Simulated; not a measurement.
# Simulated emission lines of 1T-HfS₂ bilayer

1T-HfS₂ bilayer; a = 3.640 Å in the plane. A PBEsol calculation by the program (a plane-wave cutoff of 420 eV and 12 × 12 × 1 k-points). Each emission line was made from the density of states around the emitting atom, broadened by 0.2 eV (Gaussian, full width) and by the core hole's lifetime, without transition matrix elements; energies count from the valence-band top, not from the core level.

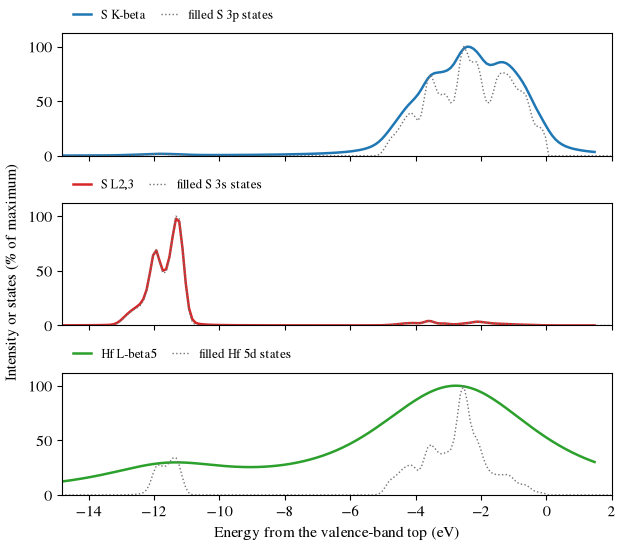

Maxima of at least 15 % of a line's height: S K-beta at −2.4 eV (100 %) and −1.4 eV (86 %); S L2,3 at −12.0 eV (70 %) and −11.3 eV (100 %); Hf L-beta5 at −11.3 eV (30 %) and −2.8 eV (100 %). Each line shows only some of the states around its own atom: S K-beta the p states of S; S L2,3 the s and d states of S (this run's projection holds S 3s alone); Hf L-beta5 the d states of Hf.

The run has no spin–orbit coupling, which matters for Hf.

The run (SCF, states at listed k-points, fields at the nuclei and DOS, PBEsol, HfS2, 6 atoms, k-mesh 12×12×1, cutoff 420 eV) took 11 s on 4 threads of Intel Xeon 6975P-C (Granite Rapids), shared host.
